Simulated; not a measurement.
# LiTmF4: what a guessed cell relaxes into

Where does this trial cell of LiTmF4 go when cell and atoms are let free?

Computed with an electronic-structure code (DFT PBE, scalar-relativistic, plane waves, PAW; 4f electrons in the core of a trivalent norm-conserving potential, unless a step's input says otherwise).

### Step 1. The structure to begin with

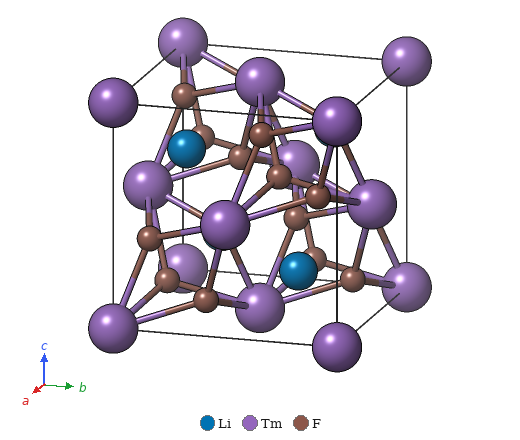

Start, viewed slightly off an axis; lithium blue, thulium purple, fluorine brown. Atoms on the faces are drawn again on the opposite ones. The cell drawn here is the conventional one.

As a file:

```cif
data_structure
_symmetry_space_group_name_H-M 'P 1'
_symmetry_Int_Tables_number 1
_cell_length_a 4.7016
_cell_length_b 4.7016
_cell_length_c 4.7016
_cell_angle_alpha 60.000
_cell_angle_beta 60.000
_cell_angle_gamma 60.000
_cell_volume 73.49
loop_
_atom_site_label
_atom_site_type_symbol
_atom_site_fract_x
_atom_site_fract_y
_atom_site_fract_z
_atom_site_occupancy
Li1 Li 0.75000 0.75000 0.75000 1
Tm1 Tm 0.00000 0.00000 0.00000 1
F1 F 0.37592 0.37592 0.87224 1
F2 F 0.87224 0.37592 0.37592 1
F3 F 0.37592 0.37592 0.37592 1
F4 F 0.37592 0.87224 0.37592 1
```

The cell is invented: species swapped into a database cell of TmCdCu4 (F-43m, No. 216), with Li on the Cd sites and F on the Cu sites. Its size is a rough estimate.

### Step 2. The guess as it stands, on a coarse mesh

input.yaml reads:

```yaml
crystal:
  lattice:
    - [0.0, 3.32452536, 3.32452536]
    - [3.32452536, 0.0, 3.32452536]
    - [3.32452536, 3.32452536, 0.0]
  atoms:
    - { symbol: Li, position: [0.75, 0.75, 0.75] }
    - { symbol: Tm, position: [0.0, 0.0, 0.0] }
    - { symbol: F, position: [0.37592087, 0.37592087, 0.87223738] }
    - { symbol: F, position: [0.87223738, 0.37592087, 0.37592087] }
    - { symbol: F, position: [0.37592087, 0.37592087, 0.37592087] }
    - { symbol: F, position: [0.37592087, 0.87223738, 0.37592087] }
basis:
  ecutwfc: 690
kpoints:
  mp_grid: { grid: [4, 4, 4] }
hamiltonian:
  xc: pbe
  pseudopotentials:
    kind: paw
    paw: { Tm: "pseudopotentials/pbe/nc/lanthanide_3plus/Tm.nc.paw" }
scf:
  occupations: { method: gaussian, width: 0.1 }
  lower_state_search: "off"
output:
  forces: true
  stress: true
  eigenvalues: true
```

Started as:

```sh
> dft run input.yaml --threads 1 --pin off --max-ram 2560MiB --backend cpu --events-out ev --progress --plain --runs-dir out
```

Output, cut to the lines that bear on the results:

```text
[...]
SCF converged after 8 iterations
Free energy (F): -4686.338624 eV
[...]
E sigma→0 (E₀):  -4686.338623 eV
Entropy (-TS):   -0.000002 eV (-0.000 meV/atom)
Fermi energy:    6.709413 eV
[...]
--- Forces (eV/Å), atoms counted from 1 ---
  atom   1  Li    -0.00000000     0.00000000     0.00000000
  atom   2  Tm     0.00000000    -0.00000000    -0.00000000
  atom   3  F      0.20906445     0.20906445    -0.20906445
  atom   4  F     -0.20906445     0.20906445     0.20906445
  atom   5  F     -0.20906445    -0.20906445    -0.20906445
  atom   6  F      0.20906445    -0.20906445     0.20906445
[...]
--- Stress (GPa, compression-positive) ---
       -5.659273      -0.000000      -0.000000
        0.000000      -5.659273       0.000000
       -0.000000       0.000000      -5.659273
  P = ⅓ Tr σ = -5.6593 GPa (-56.593 kbar)
--- Band table (eV; the first three rows and the last of 8) ---
  k-point 0: bands = ["-48.0178", "-41.7534", "-20.5575", "-20.5575", "-20.5575", "-15.7321", "-14.1457", "-14.1457", "-14.1457", "1.5488", "1.8158", "1.8158", "1.8158", "2.3102", "2.3102", "5.1643", "5.1643", "5.1643", "6.4275", "6.4275", "6.4275", "6.9714", "9.0447", "9.0447", "9.0447", [...]
[...]
```

Run time: 3.4 s. Hardware: 1 thread of Intel Xeon at 2.70GHz, shared host; peak memory 0.35 GiB.

Read-out: pressure -5.7 GPa, largest force 0.36 eV/Å, gap on this mesh 0.54 eV. A guess like this is first relaxed loosely on the coarse mesh.

### Step 3. Coarse relaxation

input.yaml, as its differences from that of step 2:

```diff
@@ -28 +28,6 @@
   eigenvalues: true
+relax:
+  adjacent_minimum: "off"
+  f_tol: 0.04
+  max_steps: 70
+  cell: { stress_tol: 0.4 }
```

Started as:

```sh
> dft run input.yaml --threads 1 --pin off --max-ram 2560MiB --backend cpu --events-out ev --progress --plain --runs-dir out
```

Output:

```text
Warning: RAYON_NUM_THREADS=1 ignored (pool sized by the plan → 1); use --threads N
Tm: read from a norm-conserving record beside PAW files; such a site has no one-centre terms, and under a hybrid no exact exchange with its core (scaled_semilocal), whatever hamiltonian.pseudopotentials.frozen_core_exchange says
Engine: dft, x86_64-unknown-linux-gnu
Pseudopotentials: kind: paw
Pseudopotential: Li, paw, valence charge 3, recommended cutoff 420 eV (normal), Li.paw
Pseudopotential: Tm, nc, valence charge 11, recommended cutoff 680.284656 eV (normal), <dir>
Pseudopotential: F, paw, valence charge 7, recommended cutoff 420 eV (normal), F.paw
Functional definition: PBE
  parameter kappa = 0.804
  parameter beta = 0.06672455060314922
  exchange = pbe_x(kappa = kappa, mu = beta*pi^2/3)
  correlation = pbe_c(beta = beta)
Crystal: 6 atoms, lattice volume = 73.488 Å³
Basis set: ecut = 690 eV, 2975 PW (Γ), exchange–correlation on 90×90×90 points (8 copies of the dense FFT grid, shifted against one another)
Bands: 27, of which v1, the nominal top of the filled ones, is band 21 counted from 1 (20 counted from 0)
Symmetry: 24 space group operations
Space group: F-43m (ITA 216), of the structure as read, at distance tolerance 4.2e-5 Å
k-points: 8 of 64 (time reversal used)
Non-local potential: Li, projectors of the file, l = 0: 3, l = 1: 2, l = 2: 1
Non-local potential: Tm, projectors of the file, l = 0: 2, l = 1: 2, l = 2: 2, l = 3: 1
Non-local potential: F, projectors of the file, l = 0: 2, l = 1: 2, l = 2: 1
PAW form: soft (Blöchl's): semilocal exchange-correlation on the pseudo side does not see the compensation charge
PAW one-centre angular grid: Li, 110 points (default); XC on 64 Gauss nodes
PAW one-centre angular grid: F, 110 points (default); XC on 64 Gauss nodes
Initial density: superposition of atomic densities (chi_scale 0.1, normalization cell, long waves kept (reshape's long-wave potential 0.01 eV rms))
Initial wavefunctions: pseudopotential atomic-orbital guess
Functional: x = pbe(κ = 0.804, μ = 0.2195149727645171), c = pbe(β = 0.06672455060314922)
SCF iter   1: F=—  HF=-4688.058472 eV  |F-HF|=—  |Δ(HF+E_count)|=         —  Δρ=1.22e-1  dr2=1.11e1  ethr=3.10e-3  ⟨swp⟩=5.4  Hψ=851  notcnv=0
preconditioner: auto → none  [insulator: Δε(μ)=0.154 eV  Ē_g=8.652 eV  σ=0.100 eV  W_gap=0.56  n_scr=14 (ndim 8)  ℏωp=24.5 eV  f_vac=0.000  D(μ)=4.35/eV (n_scr^D=58)  ε∞_Penn≈9.0]
SCF iter   2: F=—  HF=-4686.391541 eV  |F-HF|=—  |Δ(HF+E_count)|=    1.67e0  Δρ=3.04e-2  dr2=3.74e-1  ethr=3.10e-3  ⟨swp⟩=3.0  Hψ=521  notcnv=0  defer=9
SCF iter   3: F=—  HF=-4686.331694 eV  |F-HF|=—  |Δ(HF+E_count)|=   5.98e-2  Δρ=1.13e-2  dr2=4.93e-2  ethr=8.91e-4  ⟨swp⟩=2.2  Hψ=360  notcnv=0  defer=10
SCF iter   4: F=—  HF=-4686.337599 eV  |F-HF|=—  |Δ(HF+E_count)|=   5.90e-3  Δρ=1.80e-3  dr2=1.00e-3  ethr=1.17e-4  ⟨swp⟩=2.1  Hψ=405  notcnv=0  defer=10
SCF iter   5: F=—  HF=-4686.338552 eV  |F-HF|=—  |Δ(HF+E_count)|=   9.53e-4  Δρ=1.57e-4  dr2=1.38e-5  ethr=2.39e-6  ⟨swp⟩=2.0  Hψ=318  notcnv=0  defer=10
SCF iter   6: F=—  HF=-4686.338624 eV  |F-HF|=—  |Δ(HF+E_count)|=   7.20e-5  Δρ=4.33e-5  dr2=1.46e-6  ethr=3.29e-8  ⟨swp⟩=2.0  Hψ=311  notcnv=0  defer=10
SCF iter   7: F=—  HF=-4686.338624 eV  |F-HF|=—  |Δ(HF+E_count)|=   4.98e-8  Δρ=1.08e-5  dr2=1.21e-7  ethr=3.49e-9  ⟨swp⟩=2.0  Hψ=302  notcnv=0  defer=10
SCF iter   8: F=-4686.338624 eV  HF=-4686.338624 eV  |F-HF|=5.79e-9  |Δ(HF+E_count)|=   1.29e-8  Δρ=2.78e-6  dr2=7.37e-9  ethr=2.38e-10  ⟨swp⟩=10.1  Hψ=863  notcnv=0
SCF 1 converged in 8 iterations: F = -4686.338624 eV  dr2 = 7.37e-9
relax step   1: F+E_penalty+E_count = -4686.33862403 eV  Δ(F+E_penalty+E_count) = +0.000e0 eV  max|allowed force component| = 2.091e-1 eV/Å  Δτ_max = 0.0000 Å  P = -5.659 GPa  Ω = 73.488 Å³  (8 SCF iters, dr2 threshold 1.00e-7 eV, accepted)
Crystal: 6 atoms, lattice volume = 66.644 Å³
Basis set: ecut = 690 eV, 2733 PW (Γ), exchange–correlation on 90×90×90 points (8 copies of the dense FFT grid, shifted against one another)
Initial density: handed on by an earlier stage of this run
Initial wavefunctions: those handed on with the density
iter 1 solved again at ethr=1.51e-4 eV; its pass at ethr=3.10e-3 eV (dr2=6.34e-2 eV) is discarded
SCF iter   1: F=—  HF=-4686.450068 eV  |F-HF|=—  |Δ(HF+E_count)|=         —  Δρ=9.87e-3  dr2=6.19e-2  ethr=1.51e-4  ⟨swp⟩=1.0  Hψ=1086  notcnv=0
preconditioner: auto → none  [insulator: Δε(μ)=0.693 eV  Ē_g=13.941 eV  σ=0.100 eV  W_gap=1.00  n_scr=14 (ndim 8)  ℏωp=28.0 eV  f_vac=0.000  D(μ)=0.00/eV (n_scr^D=0)  ε∞_Penn≈5.0]
SCF iter   2: F=—  HF=-4686.429213 eV  |F-HF|=—  |Δ(HF+E_count)|=   2.09e-2  Δρ=4.21e-3  dr2=3.56e-3  ethr=1.47e-4  ⟨swp⟩=2.2  Hψ=417  notcnv=0
SCF iter   3: F=—  HF=-4686.428854 eV  |F-HF|=—  |Δ(HF+E_count)|=   3.60e-4  Δρ=1.41e-3  dr2=2.78e-4  ethr=8.49e-6  ⟨swp⟩=2.0  Hψ=312  notcnv=0
SCF iter   4: F=—  HF=-4686.429097 eV  |F-HF|=—  |Δ(HF+E_count)|=   2.43e-4  Δρ=3.05e-4  dr2=2.54e-5  ethr=6.61e-7  ⟨swp⟩=2.6  Hψ=389  notcnv=0
SCF iter   5: F=—  HF=-4686.429111 eV  |F-HF|=—  |Δ(HF+E_count)|=   1.46e-5  Δρ=3.44e-5  dr2=1.03e-6  ethr=6.06e-8  ⟨swp⟩=3.0  Hψ=381  notcnv=0
SCF iter   6: F=-4686.429111 eV  HF=-4686.429111 eV  |F-HF|=8.07e-10  |Δ(HF+E_count)|=   9.90e-8  Δρ=4.95e-6  dr2=8.20e-9  ethr=1.43e-9  ⟨swp⟩=5.2  Hψ=849  notcnv=0
SCF 2 converged in 6 iterations: F = -4686.429111 eV  dr2 = 8.20e-9
relax step   2: F+E_penalty+E_count = -4686.42911149 eV  Δ(F+E_penalty+E_count) = -9.049e-2 eV  max|allowed force component| = 2.677e-1 eV/Å  Δτ_max = 0.0275 Å  P = +2.361 GPa  Ω = 66.644 Å³  energy of the carried Pulay correction = +6.046e-3 eV  (6 SCF iters, dr2 threshold 6.00e-7 eV, accepted)
Crystal: 6 atoms, lattice volume = 68.366 Å³
Basis set: ecut = 690 eV, 2741 PW (Γ), exchange–correlation on 90×90×90 points (8 copies of the dense FFT grid, shifted against one another)
iter 1 solved again at ethr=1.49e-5 eV; its pass at ethr=3.10e-3 eV (dr2=6.25e-3 eV) is discarded
SCF iter   1: F=—  HF=-4686.452752 eV  |F-HF|=—  |Δ(HF+E_count)|=         —  Δρ=4.30e-3  dr2=6.11e-3  ethr=1.49e-5  ⟨swp⟩=1.0  Hψ=1060  notcnv=0
preconditioner: auto → none  [insulator: Δε(μ)=0.800 eV  Ē_g=13.989 eV  σ=0.100 eV  W_gap=1.00  n_scr=14 (ndim 8)  ℏωp=27.7 eV  f_vac=0.000  D(μ)=0.00/eV (n_scr^D=0)  ε∞_Penn≈4.9]
SCF iter   2: F=—  HF=-4686.451021 eV  |F-HF|=—  |Δ(HF+E_count)|=   1.73e-3  Δρ=1.99e-3  dr2=5.14e-4  ethr=1.46e-5  ⟨swp⟩=3.0  Hψ=400  notcnv=0
SCF iter   3: F=—  HF=-4686.451173 eV  |F-HF|=—  |Δ(HF+E_count)|=   1.51e-4  Δρ=5.99e-4  dr2=3.29e-5  ethr=1.22e-6  ⟨swp⟩=2.0  Hψ=312  notcnv=0
SCF iter   4: F=—  HF=-4686.451200 eV  |F-HF|=—  |Δ(HF+E_count)|=   2.70e-5  Δρ=1.19e-4  dr2=3.79e-6  ethr=7.83e-8  ⟨swp⟩=2.5  Hψ=315  notcnv=0
iter 5 did not close the SCF: its close was put off for the readings that it lacked (scf_convergence_deferred on its scf_iter line)
SCF iter   5: F=-4686.451201 eV  HF=-4686.451201 eV  |F-HF|=7.82e-9  |Δ(HF+E_count)|=   7.86e-7  Δρ=1.06e-5  dr2=6.98e-8  ethr=9.02e-9  ⟨swp⟩=2.9  Hψ=372  notcnv=0
SCF iter   6: F=-4686.451201 eV  HF=-4686.451201 eV  |F-HF|=1.08e-10  |Δ(HF+E_count)|=   2.57e-8  Δρ=2.07e-6  dr2=1.86e-9  ethr=1.66e-10  ⟨swp⟩=2.0  Hψ=704  notcnv=0
SCF 3 converged in 6 iterations: F = -4686.451201 eV  dr2 = 1.86e-9
relax step   3: F+E_penalty+E_count = -4686.45120053 eV  Δ(F+E_penalty+E_count) = -2.209e-2 eV  max|allowed force component| = 5.303e-2 eV/Å  Δτ_max = 0.0177 Å  P = -0.178 GPa  Ω = 68.366 Å³  energy of the carried Pulay correction = +4.470e-3 eV  (6 SCF iters, dr2 threshold 6.00e-7 eV, accepted)
Crystal: 6 atoms, lattice volume = 68.256 Å³
iter 1 solved again at ethr=2.19e-7 eV; its pass at ethr=3.10e-3 eV (dr2=9.20e-5 eV) is discarded
SCF iter   1: F=—  HF=-4686.451948 eV  |F-HF|=—  |Δ(HF+E_count)|=         —  Δρ=6.64e-4  dr2=8.99e-5  ethr=2.19e-7  ⟨swp⟩=2.4  Hψ=1003  notcnv=0
preconditioner: auto → none  [insulator: Δε(μ)=0.766 eV  Ē_g=13.957 eV  σ=0.100 eV  W_gap=1.00  n_scr=14 (ndim 8)  ℏωp=27.7 eV  f_vac=0.000  D(μ)=0.00/eV (n_scr^D=0)  ε∞_Penn≈4.9]
SCF iter   2: F=—  HF=-4686.451927 eV  |F-HF|=—  |Δ(HF+E_count)|=   2.08e-5  Δρ=3.08e-4  dr2=8.28e-6  ethr=2.14e-7  ⟨swp⟩=2.0  Hψ=312  notcnv=0
SCF iter   3: F=—  HF=-4686.451930 eV  |F-HF|=—  |Δ(HF+E_count)|=   3.55e-6  Δρ=8.51e-5  dr2=5.10e-7  ethr=1.97e-8  ⟨swp⟩=2.8  Hψ=346  notcnv=0
iter 4 did not close the SCF: its close was put off for the readings that it lacked (scf_convergence_deferred on its scf_iter line)
SCF iter   4: F=-4686.451931 eV  HF=-4686.451931 eV  |F-HF|=4.25e-9  |Δ(HF+E_count)|=   4.85e-7  Δρ=4.50e-6  dr2=7.55e-9  ethr=1.21e-9  ⟨swp⟩=2.1  Hψ=308  notcnv=0
iter 5 did not close the SCF: its close was put off for the readings that it lacked (scf_convergence_deferred on its scf_iter line)
SCF iter   5: F=-4686.451931 eV  HF=-4686.451931 eV  |F-HF|=1.09e-11  |Δ(HF+E_count)|=  1.13e-10  Δρ=9.88e-7  dr2=2.78e-10  ethr=1.80e-11  ⟨swp⟩=2.0  Hψ=311  notcnv=0
SCF iter   6: F=-4686.451931 eV  HF=-4686.451931 eV  |F-HF|=4.18e-11  |Δ(HF+E_count)|=  9.09e-11  Δρ=2.68e-7  dr2=5.60e-11  ethr=1.00e-12  ⟨swp⟩=1.0  Hψ=586  notcnv=0
SCF 4 converged in 6 iterations: F = -4686.451931 eV  dr2 = 5.60e-11
relax step   4: F+E_penalty+E_count = -4686.45193081 eV  Δ(F+E_penalty+E_count) = -7.303e-4 eV  max|allowed force component| = 1.569e-3 eV/Å  Δτ_max = 0.0030 Å  P = -0.019 GPa  Ω = 68.256 Å³  energy of the carried Pulay correction = +4.569e-3 eV  (6 SCF iters, dr2 threshold 1.76e-7 eV, accepted)
Basis set: ecut = 690 eV, 2741 PW (Γ), exchange–correlation on 80×80×80 points (8 copies of the dense FFT grid, shifted against one another)
Initial wavefunctions: pseudopotential atomic-orbital guess (no wavefunctions were taken with the density)
iter 1 solved again at ethr=6.29e-8 eV; its pass at ethr=3.10e-3 eV (dr2=2.64e-5 eV) is discarded
SCF iter   1: F=—  HF=-4686.448550 eV  |F-HF|=—  |Δ(HF+E_count)|=         —  Δρ=2.00e-4  dr2=1.58e-6  ethr=6.29e-8  ⟨swp⟩=3.5  Hψ=1555  notcnv=0
preconditioner: auto → none  [insulator: Δε(μ)=0.768 eV  Ē_g=13.959 eV  σ=0.100 eV  W_gap=1.00  n_scr=14 (ndim 8)  ℏωp=27.7 eV  f_vac=0.000  D(μ)=0.00/eV (n_scr^D=0)  ε∞_Penn≈4.9]
SCF iter   2: F=—  HF=-4686.448558 eV  |F-HF|=—  |Δ(HF+E_count)|=   8.19e-6  Δρ=1.00e-4  dr2=4.01e-7  ethr=3.77e-9  ⟨swp⟩=1.9  Hψ=336  notcnv=0
iter 3 did not close the SCF: its close was put off for the readings that it lacked (scf_convergence_deferred on its scf_iter line)
SCF iter   3: F=-4686.448560 eV  HF=-4686.448560 eV  |F-HF|=2.78e-9  |Δ(HF+E_count)|=   2.03e-6  Δρ=2.95e-6  dr2=3.69e-9  ethr=9.54e-10  ⟨swp⟩=2.0  Hψ=319  notcnv=0
iter 4 did not close the SCF: its close was put off for the readings that it lacked (scf_convergence_deferred on its scf_iter line)
SCF iter   4: F=-4686.448560 eV  HF=-4686.448560 eV  |F-HF|=1.34e-10  |Δ(HF+E_count)|=  5.98e-10  Δρ=7.26e-7  dr2=7.26e-11  ethr=8.79e-12  ⟨swp⟩=2.0  Hψ=309  notcnv=0
iter 5 did not close the SCF: its close was put off for the readings that it lacked (scf_convergence_deferred on its scf_iter line)
SCF iter   5: F=-4686.448560 eV  HF=-4686.448560 eV  |F-HF|=9.09e-13  |Δ(HF+E_count)|=  1.40e-10  Δρ=6.61e-8  dr2=7.38e-13  ethr=1.00e-12  ⟨swp⟩=1.0  Hψ=216  notcnv=0
SCF iter   6: F=-4686.448560 eV  HF=-4686.448560 eV  |F-HF|=0.00e0  |Δ(HF+E_count)|=  1.82e-12  Δρ=7.53e-9  dr2=1.73e-14  ethr=1.00e-12  ⟨swp⟩=1.0  Hψ=464  notcnv=0
SCF 5 converged in 6 iterations: F = -4686.448560 eV  dr2 = 1.73e-14
relax step   5: F+E_penalty+E_count = -4686.44856035 eV  Δ(F+E_penalty+E_count) = +3.370e-3 eV  max|allowed force component| = 1.543e-3 eV/Å  Δτ_max = 0.0000 Å  P = -0.093 GPa  Ω = 68.256 Å³  stress off target by 9.27e-2 GPa  SCF on the basis re-selected at this cell (its energy is not comparable with the rows above)  (6 SCF iters)
basis re-selected at this cell: Δ(F+E_penalty+E_count) = +3.370e-3 eV, ΔP = -0.073 GPa vs the last step (what re-selecting the basis moved, of the pressure what is left beyond the Pulay correction that the steps carried, after the strain that the cell walked since its last selection, with what the two solves' SCF thresholds leave and, on support functions, any second-order correction that the steps lacked; it is no measure of the basis error at this ecutwfc). The dense FFT grid was sized anew with the basis: this SCF ran on 40×40×40 points, the steps before it on 45×45×45, so part of this shift can come from that change (see relax.cell in the input reference). This SCF's stress stands 9.27e-2 GPa from its target on what of the cell is left free (relax.cell.stress_tol is 4.00e-1 GPa) and its largest allowed force component is 1.54e-3 eV/Å (relax.f_tol is 4.00e-2 eV/Å): within both
SCF converged after 6 iterations
Free energy (F): -4686.448560 eV
Harris-Foulkes:  -4686.448560 eV  (|F-HF|=0.00e0)
Internal energy: -4686.448560 eV  (E = F + TS)
E sigma→0 (E₀):  -4686.448560 eV
Fermi energy:    7.751027 eV
--- Per-component energies (eV) ---
  E_band       = -296.314669
  E_kinetic    = 1151.696573
  E_local      = -2798.024356  (includes V_loc(G=0)·N_el)
  E_nonlocal   = 243.982193
  E_hartree    = 1007.225735
  E_xc         = -645.906853
  E_vxc        = -632.431298  (∫ρ·V_xc dr)
  E_paw        = -822.390878  (= ΣΔE_a)
  E_vpaw       = -275.989994  (= ΣTr[D̂ρ^β])
  E_aug_tail   = 0.000742  (compensation charges beyond the density's cutoff)
  E_ewald      = -2823.031716
  E_smearing   = -0.000000  (= −TS)
  E_closure    = -0.000000  (closes the sum)
  Σ components = -4686.448560   (vs F -4686.448560, Δ=0.00e0)
--- Forces (eV/Å), atoms counted from 1 ---
  atom   1  Li    -0.00000000     0.00000000     0.00000000
  atom   2  Tm     0.00000000    -0.00000000    -0.00000000
  atom   3  F      0.00154341     0.00154341    -0.00154341
  atom   4  F     -0.00154341     0.00154341     0.00154341
  atom   5  F     -0.00154341    -0.00154341    -0.00154341
  atom   6  F      0.00154341    -0.00154341     0.00154341
  max |Σ_I F_I| component: 1.43e-17 eV/Å
--- Stress (GPa, compression-positive) ---
       -0.092748      -0.000000      -0.000000
       -0.000000      -0.092748       0.000000
       -0.000000      -0.000000      -0.092748
  P = ⅓ Tr σ = -0.0927 GPa (-0.927 kbar)
--- Band table (eV; the first three rows and the last of 8) ---
  k-point 0: bands = ["-46.8543", "-40.9122", "-19.4224", "-19.4224", "-19.4224", "-15.2665", "-13.4061", "-13.4061", "-13.4061", "1.9542", "2.3089", "2.3089", "2.3089", "2.8484", "2.8484", "6.0110", "6.0110", "6.0110", "7.3602", "7.3602", "7.3602", "8.1279", "10.1447", "10.1447", "10.1447", "12.2621", "12.2621"]
  k-point 1: bands = ["-46.8539", "-40.9124", "-19.4663", "-19.4252", "-19.4252", "-15.0403", "-13.6269", "-13.4154", "-13.4154", "2.1001", "2.4967", "2.4967", "2.5723", "3.1936", "3.1936", "5.4601", "5.4601", "6.0192", "6.4070", "7.2853", "7.2853", "9.3506", "9.7102", "10.2956", "10.2956", "12.0037", "12.0037"]
  k-point 2: bands = ["-46.8535", "-40.9126", "-19.5083", "-19.4280", "-19.4280", "-14.7122", "-13.9500", "-13.4248", "-13.4248", "1.9913", "2.7579", "2.7579", "3.4025", "3.8148", "3.8148", "4.5364", "4.5364", "5.3459", "6.0275", "7.2296", "7.2296", "9.3455", "10.5947", "10.5947", "11.1050", "11.6184", "11.6184"]
  k-point 7: bands = ["-46.8532", "-40.9127", "-19.4860", "-19.4528", "-19.4501", "-14.3381", "-14.3343", "-13.4462", "-13.3980", "2.3756", "2.7091", "3.0979", "3.2892", "4.0073", "4.0898", "4.5097", "4.5495", "5.2695", "5.4349", "6.9020", "6.9291", "9.8510", "9.8905", "10.6868", "11.1325", "11.5764", "12.4519"]
--- Relaxed structure (4 steps of the walk, 4 accepted, 1 SCFs on fresh bases) ---
  F+E_penalty+E_count = -4686.44856035 eV   max|allowed force component| = 1.543e-3 eV/Å   (the final SCF, on the basis selected at the relaxed cell)
  cell:  # Å, volume = 68.2561 Å³
    - [1.5286116098686771e-33, 3.2436742302732373, 3.2436742302732373]
    - [3.2436742302732373, -1.7833802115134609e-34, 3.2436742302732373]
    - [3.2436742302732373, 3.2436742302732373, 5.426571215033803e-33]
  atoms:
    - { symbol: Li, position: [0.7500000000000002, 0.7500000000000002, 0.7500000000000002] }
    - { symbol: Tm, position: [2.5263243801632414e-17, 2.550240022459801e-17, 2.5643719929077686e-17] }
    - { symbol: F, position: [0.37480817658156607, 0.37480817658156607, 0.8755754702553025] }
    - { symbol: F, position: [0.8755754702553025, 0.37480817658156607, 0.3748081765815662] }
    - { symbol: F, position: [0.37480817658156607, 0.37480817658156607, 0.37480817658156607] }
    - { symbol: F, position: [0.37480817658156607, 0.8755754702553025, 0.3748081765815662] }
```

It took 23 s on 1 thread of Intel Xeon at 2.70GHz, shared host; peak memory 0.37 GiB.

The steps of the relaxation:

```
step  E - E(step 1) (eV/cell)  largest force component (eV/Å)  pressure (GPa)  volume (Å³)
   1                   0.0000                          0.2091           -5.66        73.49
   2                  -0.0905                          0.2677            2.36        66.64
   3                  -0.1126                          0.0530           -0.18        68.37
   4                  -0.1133                          0.0016           -0.02        68.26
   5                  -0.1099                          0.0015           -0.09        68.26
```

Step 1 is the start. Step 5 repeats the geometry before it on a plane-wave basis chosen anew for that cell, so its energy need not be comparable with the rows above.

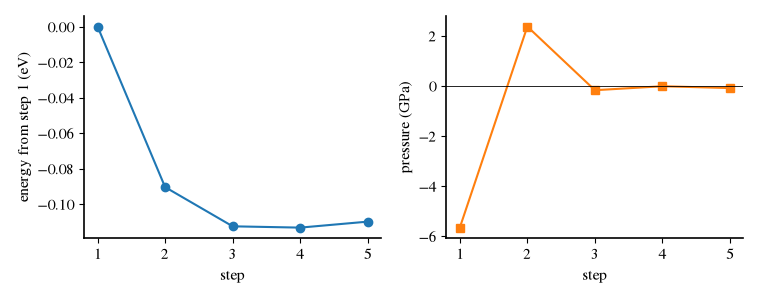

Energy and pressure along the relaxation.

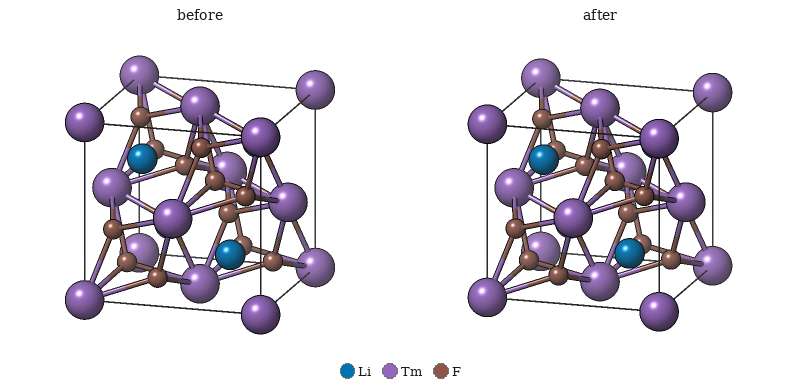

The structure before (left) and after (right) the relaxation, drawn at the same scale.

Lengths and angles in the start's conventional setting:

|  | before | after | change |
| --- | --- | --- | --- |
| a (Å) | 6.649 | 6.487 | -2.4 % |
| b (Å) | 6.649 | 6.487 | -2.4 % |
| c (Å) | 6.649 | 6.487 | -2.4 % |
| volume (Å³/atom) | 12.25 | 11.38 | -7.1 % |
| shortest distance (Å) | 2.333 | 2.290 | -1.9 % |
| space group (0.01 Å) | F-43m | F-43m | same |

The run keeps the 24 symmetry operations of the start, so it could not have lowered the symmetry.

(Continued in part 2 of 2.)
